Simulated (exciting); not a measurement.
## Sr2NCl: the Cl L₂,₃ edge from the Bethe–Salpeter equation

Aim: the Cl L₂,₃ absorption edge of Sr2NCl with the electron–hole interaction treated explicitly, and what each term of the kernel does.

Program: exciting sodium. Level of theory: X-ray absorption, core-level Bethe-Salpeter equation, exchange and statically screened direct term, Tamm-Dancoff, all-electron LAPW+lo LDA. Results are calculated unless marked as measured.

**1. Set-up**

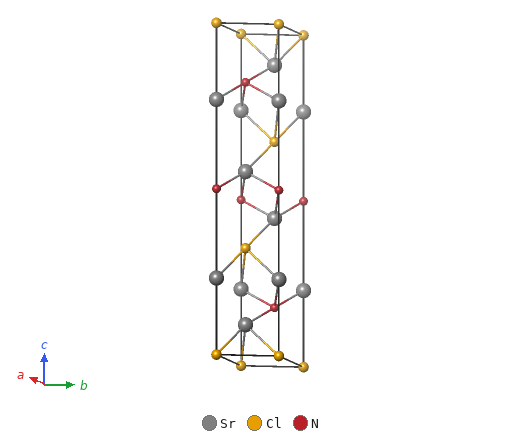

The cell as given, from a free direction (strontium grey, chlorine orange, nitrogen red). This picture shows the conventional cell, with its axes. Bonds to atoms that aren't drawn are left out. Some periodic images of atoms are drawn too.

As a file:

```cif
data_structure
_symmetry_space_group_name_H-M 'R-3m:H'
_symmetry_Int_Tables_number 166
_cell_length_a 3.8886
_cell_length_b 3.8886
_cell_length_c 20.8977
_cell_angle_alpha 90.000
_cell_angle_beta 90.000
_cell_angle_gamma 120.000
_cell_volume 273.66
loop_
_atom_site_label
_atom_site_type_symbol
_atom_site_symmetry_multiplicity
_atom_site_Wyckoff_symbol
_atom_site_fract_x
_atom_site_fract_y
_atom_site_fract_z
_atom_site_occupancy
Sr1 Sr 6 c 0.00000 0.00000 0.76920 1
Cl1 Cl 3 a 0.00000 0.00000 0.00000 1
N1 N 3 b 0.66667 0.33333 0.83333 1
```

Differences between curves are given as r.m.s. difference over r.m.s. height.

**2. The self-consistent potential**

The species files are the program's own, with muffin-tin radii set in the input.

File input.xml:

```
<input>
  <title>Sr2NCl</title>
  <structure speciespath="." autormt="false" epslat="1.0e-5">
    <crystal>
      <basevect>3.6741945034 2.1212971856 13.1636432091</basevect>
      <basevect>-3.6741945034 2.1212971856 13.1636432091</basevect>
      <basevect>0.0000000000 -4.2425943713 13.1636432091</basevect>
    </crystal>
    <species speciesfile="Sr.xml" rmt="2.464">
      <atom coord="0.7692000000 0.7692000000 0.7692000000"/>
      <atom coord="0.2308000000 0.2308000000 0.2308000000"/>
    </species>
    <species speciesfile="Cl.xml" rmt="2.300">
      <atom coord="0.0000000000 0.0000000000 0.0000000000"/>
    </species>
    <species speciesfile="N.xml" rmt="2.300">
      <atom coord="0.5000000000 0.5000000000 0.5000000000"/>
    </species>
  </structure>
  <groundstate do="fromscratch" xctype="LDA_PW" ngridk="3 3 3" rgkmax="7" gmaxvr="14" nempty="8" swidth="0.001" maxscl="100" epsengy="1e-5"/>
</input>
```

On the command line:

```console
> OMP_NUM_THREADS=1 mpirun -n 4 exciting
```

Numbers of over 12 decimals in the logs are rounded to 6 here.

What it wrote:

```text
EXCITING SODIUM started
********************************************************************************
* Ground-state run starting from atomic densities                              *
********************************************************************************
+ Starting initialization                                                      +
[... lattice and species ...]
 Spin treatment                             :    spin-unpolarised
 Number of Bravais lattice symmetries       :      12
[...]
+ Self-consistent loop stopped                                                 +
 STATE.OUT is written
********************************************************************************
* Groundstate module stopped                                                   *
********************************************************************************
 Total time spent (seconds)                 :        21.15
- CAUTION! Warnings have been written in file WARNING.OUT !                    -
| EXCITING SODIUM stopped                                                      =
[key lines of the parts left out:]
Total energy                               :     -6867.18359013
Fermi energy                               :         0.19144880
```

Run time: 22 s. Hardware: 4 MPI ranks of Arm Neoverse V2, shared host.

The warnings file holds hints only, no warning.

The mesh shows a gap of 1.93 eV. Core levels (Dirac, from the valence top):

| atom | level | energy (eV) |
| --- | --- | --- |
| Cl | 1s1/2 | -2736.1 |
| Cl | 2s1/2 | -246.2 |
| Cl | 2p1/2 | -187.2 |
| Cl | 2p3/2 | -185.5 |

**3. A richer basis for the empty states**

Each species file gets more local orbitals, built from u and its energy derivative at 0.15 Ha and u at 0.9 Ha.

input.xml is that of step 2.

File SPECIES.xml, added lines:

```
<lo l="L">  <!-- L = 0, 1, 2 -->
  <wf matchingOrder="0" trialEnergy="0.1500" searchE="false"/>
  <wf matchingOrder="1" trialEnergy="0.1500" searchE="false"/>
  <wf matchingOrder="0" trialEnergy="0.9000" searchE="false"/>
</lo>
```

On the command line:

```console
> OMP_NUM_THREADS=1 mpirun -n 4 exciting
```

What it wrote:

```text
EXCITING SODIUM started
********************************************************************************
* Ground-state run starting from atomic densities                              *
********************************************************************************
+ Starting initialization                                                      +
[... lattice and species ...]
 Spin treatment                             :    spin-unpolarised
 Number of Bravais lattice symmetries       :      12
[...]
+ Self-consistent loop stopped                                                 +
 STATE.OUT is written
********************************************************************************
* Groundstate module stopped                                                   *
********************************************************************************
 Total time spent (seconds)                 :        21.39
- CAUTION! Warnings have been written in file WARNING.OUT !                    -
| EXCITING SODIUM stopped                                                      =
[key lines of the parts left out:]
Total energy                               :     -6867.18625649
Fermi energy                               :         0.19133592
```

It took 22 s on 4 MPI ranks.

Against the first ground state the total energy moves by -18 meV an atom and the gap by -0.03 eV.

**4. Screening, kernels and BSE for Cl atom 3**

The absorber has 6 Sr at 3.10 Å (distorted octahedral, site symmetry -3m).

input.xml: that of step 3 with these lines changed.

```diff
@@ -19,3 +19,19 @@
   </structure>
-  <groundstate do="fromscratch" xctype="LDA_PW" ngridk="3 3 3" rgkmax="7" gmaxvr="14" nempty="8" swidth="0.001" maxscl="100" epsengy="1e-5"/>
+  <groundstate do="skip" xctype="LDA_PW" ngridk="3 3 3" rgkmax="7" gmaxvr="14" nempty="8" swidth="0.001" maxscl="100" epsengy="1e-5"/>
+  <xs xstype="BSE" ngridk="3 3 3" ngridq="3 3 3" vkloff="0.097 0.273 0.493" rgkmax="7" nempty="46" gqmax="3" lmaxapwwf="5" lmaxemat="3" broad="0.01654" tevout="true">
+    <energywindow intv="6.441 8.120" points="456"/>
+    <screening screentype="full" nempty="71"/>
+    <BSE xas="true" xasspecies="2" xasatom="1" xasedge="L23" bsetype="singlet" nstlxas="1 42"/>
+    <qpointset>
+      <qpoint>0 0 0</qpoint>
+    </qpointset>
+    <plan>
+      <doonly task="xsgeneigvec"/>
+      <doonly task="writepmatxs"/>
+      <doonly task="scrgeneigvec"/>
+      <doonly task="scrwritepmat"/>
+      <doonly task="screen"/>
+      <doonly task="scrcoulint"/>
+    </plan>
+  </xs>
 </input>
```

File input.xml for the exchange start (cutoff and plan only):

```
  gqmax="2.5"
  <plan>
    <doonly task="exccoulint"/>
  </plan>
```

File input.xml for the last start (plan only):

```
  <plan>
    <doonly task="bse"/>
  </plan>
```

On the command line:

```console
> OMP_NUM_THREADS=1 mpirun -n 4 exciting
> OMP_NUM_THREADS=1 mpirun -n 4 exciting
> OMP_NUM_THREADS=4 exciting
```

What it wrote:

```text
| EXCITING SODIUM started for task xsgeneigvec ( 301)                          =
One-shot GS runs for BSE calculations
One-shot GS runs for k+qmt/2 grids
Info(xsgeneigvec): Generating eigenvectors for Q-point      1
Info(xsgeneigvec): Generation of eigenvectors finished
| EXCITING SODIUM started for task writepmatxs ( 320)                          =
Info(writepmatxs): Momentum matrix elements finished
| EXCITING SODIUM started for task scrgeneigvec ( 401)                         =
One-shot GS runs for BSE calculations
One-shot GS runs for k+qmt/2 grids
[...]
Info(setup_bse_block): Setting up RR part of hamiltonian
Info(setup_bse_block): Singlet spin state
Info(bse): Diagonalizing RR Hamiltonian (TDA)
Info(bse): Invoking Lapack routine ZHEEVR
      6804 eigen solutions found in the interval:
         i1=       1 i2=    6804
Info(bse): Writing excition energies and oscillator strengths to text file.
Info(makespectrum_dist): Making spectrum using formula for coupling with time reversed AR basis.
Info(makespectrum_dist): Using formalism for vanishing momentum transfer.
Info(writederived): Writing quantities derived from the macroscopic dielectric function.
Info(bselauncher): Spectrum finished for iqmt=  1
Info(bselauncher): All done for BSE type singlet
```

Elapsed: 27 min, on 4 MPI ranks.

Wall time by task: xsgeneigvec 4.1 s, writepmatxs 4.3 s, scrgeneigvec 2.9 s, scrwritepmat 2.7 s, screen 3.7 min, scrcoulint 9.4 min, exccoulint 11 min, bse 1.9 min.

The Cl L₂,₃ spectrum of Cl atom 3 (energy from the Kohn–Sham onset, core level to the lowest empty state found on the meshes used, 187.27 eV; the ground-state mesh sets it, and the shifted mesh has its lowest transition 0.01 eV above it; Im ε scaled to the maximum of the singlet run; cut below the end of the band set):

```csv
E (eV),isotropic,ε ⊥ c,ε ∥ c
-4.0,0.02,0.02,0.02
-3.0,0.03,0.03,0.03
-2.0,0.06,0.06,0.06
-1.0,0.19,0.18,0.20
0.0,0.31,0.32,0.31
1.0,0.52,0.52,0.51
2.0,0.56,0.56,0.57
3.0,0.49,0.49,0.50
4.0,0.42,0.44,0.39
5.0,0.47,0.50,0.43
6.0,0.73,0.74,0.72
7.0,0.86,0.83,0.90
8.0,0.81,0.80,0.85
9.0,0.94,0.94,0.95
10.0,0.93,0.93,0.93
11.0,0.89,0.89,0.89
12.0,0.81,0.79,0.85
13.0,0.65,0.66,0.61
14.0,0.62,0.65,0.56
15.0,0.50,0.53,0.46
16.0,0.48,0.47,0.48
17.0,0.48,0.48,0.49
18.0,0.47,0.43,0.56
19.0,0.53,0.52,0.57
20.0,0.59,0.57,0.62
```

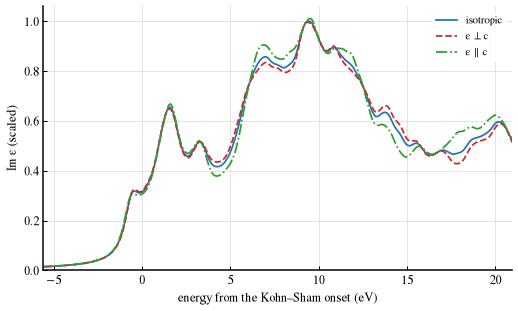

The Cl L₂,₃ edge of Cl atom 3.

Maxima (height): 1.6 eV (0.65), 3.3 eV (0.52), 7.0 eV (0.86), 9.4 eV (1.00), 10.8 eV (0.90), 13.7 eV (0.63) and 20.2 eV (0.60); 1 lower ones aren't listed.

The Hamiltonian has 6804 rows. The lowest groups of eigenvalues and the brightest ones, on the scale above (the program counts from the shifted mesh's onset, 0.01 eV higher). Core spinors bring spin-forbidden partners, so dark means forbidden by spin or by symmetry, and the shifted mesh splits states that symmetry would keep together:

```csv
energy (eV),states within 10 meV,relative strength
-0.694,4,0.85
-0.615,4,0.40
-0.532,4,0.82
-0.269,4,0.55
-0.154,4,0.037
-0.122,4,0.039
9.146,4,0.64
9.333,8,0.60
9.601,4,1.00
9.994,6,0.66
```

**5. Independent particles**

input.xml: that of step 4 with these lines changed.

```diff
@@ -23,3 +23,3 @@
     <screening screentype="full" nempty="71"/>
-    <BSE xas="true" xasspecies="2" xasatom="1" xasedge="L23" bsetype="singlet" nstlxas="1 42"/>
+    <BSE xas="true" xasspecies="2" xasatom="1" xasedge="L23" bsetype="IP" nstlxas="1 42"/>
     <qpointset>
@@ -28,8 +28,3 @@
     <plan>
-      <doonly task="xsgeneigvec"/>
-      <doonly task="writepmatxs"/>
-      <doonly task="scrgeneigvec"/>
-      <doonly task="scrwritepmat"/>
-      <doonly task="screen"/>
-      <doonly task="scrcoulint"/>
+      <doonly task="bse"/>
     </plan>
```

On the command line:

```console
> OMP_NUM_THREADS=4 exciting
```

What it wrote:

```text
| EXCITING SODIUM started for task bse ( 445)                                  =
Info(bselauncher): Init time:    0.634611
Info(bselauncher): Setting up and diagonalizing BSE Hamiltonian.
Info(bselauncher): Using momentum transfer vectors from list :   1 to  1
Info(bselauncher): Distributing qmt-points over   1 processes.
Info(bselauncher): BSE type: IP
Info(bselauncher): Momentum transfer list index: iqmt=  1
Info(bselauncher): Momentum transfer: vqmtl=   0.000   0.000   0.000
Info(bse): Inspecting occupations...
Info(setranges_modxs): Number of non-reduced k-points:       27
[...]
highest unoccupied state:  58
  Opening gap with a scissor of:      0.000/H      0.000/eV
Info(select_transitions): Number of participating transitions:    6804
Info(bse): Selecting transitions...
Info(bse):bsegap (eV):   187.280286
Info(bse): IP requested, nothing much to do
Info(bse): Writing excition energies and oscillator strengths to text file.
Info(makespectrum_dist): Making spectrum using formula for coupling with time reversed AR basis.
Info(makespectrum_dist): Using formalism for vanishing momentum transfer.
Info(writederived): Writing quantities derived from the macroscopic dielectric function.
Info(bselauncher): Spectrum finished for iqmt=  1
Info(bselauncher): All done for BSE type IP
```

Elapsed: 1.5 s, on 4 threads.

Maxima (height): 4.2 eV (0.28), 11.9 eV (0.82), 13.4 eV (0.94) and 14.8 eV (0.91). The spectrum differs from the singlet run by 50 % r.m.s. Moving the earlier curve by +4.3 eV leaves 23 %. The highest maximum lies at 13.4 eV (0.94), against 9.4 eV (1.00).

**6. Exchange alone**

input.xml: that of step 5 with these lines changed.

```diff
@@ -23,3 +23,3 @@
     <screening screentype="full" nempty="71"/>
-    <BSE xas="true" xasspecies="2" xasatom="1" xasedge="L23" bsetype="IP" nstlxas="1 42"/>
+    <BSE xas="true" xasspecies="2" xasatom="1" xasedge="L23" bsetype="RPA" nstlxas="1 42"/>
     <qpointset>
```

On the command line:

```console
> OMP_NUM_THREADS=4 exciting
```

What it wrote:

```text
| EXCITING SODIUM started for task bse ( 445)                                  =
Info(bselauncher): Init time:    0.633556
Info(bselauncher): Setting up and diagonalizing BSE Hamiltonian.
Info(bselauncher): Using momentum transfer vectors from list :   1 to  1
Info(bselauncher): Distributing qmt-points over   1 processes.
Info(bselauncher): BSE type: RPA
Info(bselauncher): Momentum transfer list index: iqmt=  1
Info(bselauncher): Momentum transfer: vqmtl=   0.000   0.000   0.000
Info(bse): Inspecting occupations...
Info(setranges_modxs): Number of non-reduced k-points:       27
[...]
Info(setup_bse_block): Setting up RR part of hamiltonian
Info(setup_bse_block): Using RPA approximation
Info(bse): Diagonalizing RR Hamiltonian (TDA)
Info(bse): Invoking Lapack routine ZHEEVR
      6804 eigen solutions found in the interval:
         i1=       1 i2=    6804
Info(bse): Writing excition energies and oscillator strengths to text file.
Info(makespectrum_dist): Making spectrum using formula for coupling with time reversed AR basis.
Info(makespectrum_dist): Using formalism for vanishing momentum transfer.
Info(writederived): Writing quantities derived from the macroscopic dielectric function.
Info(bselauncher): Spectrum finished for iqmt=  1
Info(bselauncher): All done for BSE type RPA
```

Elapsed: 2 min, on 4 threads.

Maxima (height): 4.2 eV (0.27), 11.9 eV (0.77), 13.5 eV (0.91) and 14.9 eV (0.90). Against the independent-particle run the r.m.s. difference is 4 %.

**7. Broadening**

Changed against the first singlet run: half width (eV) from 0.45 to 0.11.

input.xml: that of step 6 with these lines changed.

```diff
@@ -20,6 +20,6 @@
   <groundstate do="skip" xctype="LDA_PW" ngridk="3 3 3" rgkmax="7" gmaxvr="14" nempty="8" swidth="0.001" maxscl="100" epsengy="1e-5"/>
-  <xs xstype="BSE" ngridk="3 3 3" ngridq="3 3 3" vkloff="0.097 0.273 0.493" rgkmax="7" nempty="46" gqmax="3" lmaxapwwf="5" lmaxemat="3" broad="0.01654" tevout="true">
-    <energywindow intv="6.441 8.120" points="456"/>
+  <xs xstype="BSE" ngridk="3 3 3" ngridq="3 3 3" vkloff="0.097 0.273 0.493" rgkmax="7" nempty="46" gqmax="3" lmaxapwwf="5" lmaxemat="3" broad="0.00404" tevout="true">
+    <energywindow intv="6.441 8.120" points="1246"/>
     <screening screentype="full" nempty="71"/>
-    <BSE xas="true" xasspecies="2" xasatom="1" xasedge="L23" bsetype="RPA" nstlxas="1 42"/>
+    <BSE xas="true" xasspecies="2" xasatom="1" xasedge="L23" bsetype="singlet" nstlxas="1 42"/>
     <qpointset>
```

On the command line:

```console
> OMP_NUM_THREADS=4 exciting
```

What it wrote:

```text
| EXCITING SODIUM started for task bse ( 445)                                  =
Info(bselauncher): Init time:    0.652284
Info(bselauncher): Setting up and diagonalizing BSE Hamiltonian.
Info(bselauncher): Using momentum transfer vectors from list :   1 to  1
Info(bselauncher): Distributing qmt-points over   1 processes.
Info(bselauncher): BSE type: singlet
Info(bselauncher): Momentum transfer list index: iqmt=  1
Info(bselauncher): Momentum transfer: vqmtl=   0.000   0.000   0.000
Info(bse): Inspecting occupations...
[...]
Info(setup_bse_block): Setting up RR part of hamiltonian
Info(setup_bse_block): Singlet spin state
Info(bse): Diagonalizing RR Hamiltonian (TDA)
Info(bse): Invoking Lapack routine ZHEEVR
      6804 eigen solutions found in the interval:
         i1=       1 i2=    6804
Info(bse): Writing excition energies and oscillator strengths to text file.
Info(makespectrum_dist): Making spectrum using formula for coupling with time reversed AR basis.
Info(makespectrum_dist): Using formalism for vanishing momentum transfer.
Info(writederived): Writing quantities derived from the macroscopic dielectric function.
Info(bselauncher): Spectrum finished for iqmt=  1
Info(bselauncher): All done for BSE type singlet
```

Wall time 2.1 min (4 threads).

The spectrum differs from the singlet run by 14 % r.m.s. The highest maximum lies at 9.6 eV (1.24), against 9.4 eV (1.00). Only the width of each line changes; the area stays. A table step wider than the lines misses their tops.

```csv
E (eV),first run,this run
-4.0,0.02,0.01
-3.0,0.03,0.01
-2.0,0.06,0.01
-1.0,0.19,0.08
0.0,0.31,0.25
1.0,0.52,0.60
2.0,0.56,0.54
3.0,0.49,0.51
4.0,0.42,0.33
5.0,0.47,0.41
6.0,0.73,0.78
7.0,0.86,0.99
8.0,0.81,0.76
9.0,0.94,1.04
10.0,0.93,1.04
11.0,0.89,1.00
12.0,0.81,0.86
13.0,0.65,0.57
14.0,0.62,0.74
15.0,0.50,0.41
16.0,0.48,0.43
17.0,0.48,0.52
18.0,0.47,0.46
19.0,0.53,0.57
20.0,0.59,0.73
```

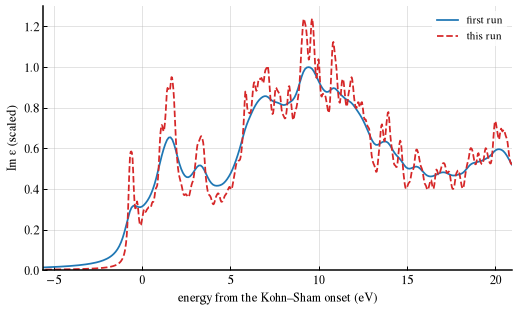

This run beside the first singlet run.

**8. A changed run**

In this try the input is made faulty on purpose, to show what that does.

input.xml: that of step 7 with these lines changed.

```diff
@@ -20,5 +20,5 @@
   <groundstate do="skip" xctype="LDA_PW" ngridk="3 3 3" rgkmax="7" gmaxvr="14" nempty="8" swidth="0.001" maxscl="100" epsengy="1e-5"/>
-  <xs xstype="BSE" ngridk="3 3 3" ngridq="3 3 3" vkloff="0.097 0.273 0.493" rgkmax="7" nempty="46" gqmax="3" lmaxapwwf="5" lmaxemat="3" broad="0.00404" tevout="true">
-    <energywindow intv="6.441 8.120" points="1246"/>
-    <screening screentype="full" nempty="71"/>
+  <xs xstype="BSE" ngridk="3 3 3" ngridq="3 3 3" vkloff="0.097 0.273 0.493" rgkmax="7" nempty="46" gqmax="3" lmaxapwwf="5" lmaxemat="3" broad="0.01654" tevout="true">
+    <energywindow intv="6.441 8.120" points="456"/>
+    <screening screentype="full" nempty="8"/>
     <BSE xas="true" xasspecies="2" xasatom="1" xasedge="L23" bsetype="singlet" nstlxas="1 42"/>
@@ -28,3 +28,6 @@
     <plan>
-      <doonly task="bse"/>
+      <doonly task="scrgeneigvec"/>
+      <doonly task="scrwritepmat"/>
+      <doonly task="screen"/>
+      <doonly task="scrcoulint"/>
     </plan>
```

File input.xml for the last start (plan only):

```
  <plan>
    <doonly task="bse"/>
  </plan>
```

On the command line:

```console
> OMP_NUM_THREADS=1 mpirun -n 4 exciting
> OMP_NUM_THREADS=4 exciting
```

What it wrote:

```text
| EXCITING SODIUM started for task scrgeneigvec ( 401)                         =
One-shot GS runs for BSE calculations
One-shot GS runs for k+qmt/2 grids
Info(xsgeneigvec): Generating eigenvectors for Q-point      1
Using screening GS parameters.
Info(xsgeneigvec): Generation of eigenvectors finished
| EXCITING SODIUM started for task scrwritepmat ( 420)                         =
Info(writepmatxs): Momentum matrix elements finished
Info(scrwritepmat): Momentum matrix elements for screening finished
| EXCITING SODIUM started for task screen ( 430)                               =
[...]
Info(setup_bse_block): Setting up RR part of hamiltonian
Info(setup_bse_block): Singlet spin state
Info(bse): Diagonalizing RR Hamiltonian (TDA)
Info(bse): Invoking Lapack routine ZHEEVR
      6804 eigen solutions found in the interval:
         i1=       1 i2=    6804
Info(bse): Writing excition energies and oscillator strengths to text file.
Info(makespectrum_dist): Making spectrum using formula for coupling with time reversed AR basis.
Info(makespectrum_dist): Using formalism for vanishing momentum transfer.
Info(writederived): Writing quantities derived from the macroscopic dielectric function.
Info(bselauncher): Spectrum finished for iqmt=  1
Info(bselauncher): All done for BSE type singlet
```

Wall time 12 min (4 MPI ranks).

The input has a fault: far too few empty states in the screening. The spectrum differs from the singlet run by 24 % r.m.s. The highest maximum lies at 8.8 eV (1.03), against 9.4 eV (1.00). The first bright state moves from -0.69 to -0.95 eV. Too few states underscreen, so the attraction is too strong.

```
E (eV)  first run  this run
  -4.0       0.02      0.03
  -3.0       0.03      0.04
  -2.0       0.06      0.09
  -1.0       0.19      0.35
   0.0       0.31      0.47
   1.0       0.52      0.90
   2.0       0.56      0.62
   3.0       0.49      0.64
   4.0       0.42      0.54
   5.0       0.47      0.76
   6.0       0.73      0.97
   7.0       0.86      0.88
   8.0       0.81      0.87
   9.0       0.94      1.01
  10.0       0.93      0.81
  11.0       0.89      0.73
  12.0       0.81      0.63
  13.0       0.65      0.50
  14.0       0.62      0.49
  15.0       0.50      0.41
  16.0       0.48      0.39
  17.0       0.48      0.41
  18.0       0.47      0.41
  19.0       0.53      0.45
  20.0       0.59      0.48
```

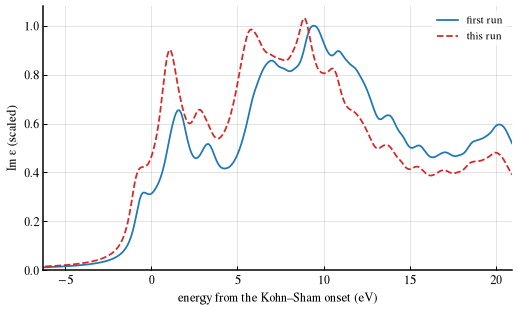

This run beside the first singlet run.

[end of part 1 of 2]

[Banner, clock and machine lines of the logs are left out without a mark of their own.]

[Logs are printed without paths, hosts, clocks, repeated set-up lines and the standing remarks that a program may print on its own settings, such as how far it seeks lower states.]

[Hosts, paths, dates, database ids (printed as entryN), source tags and the programs' standing remarks are cut or masked in the printed files.]
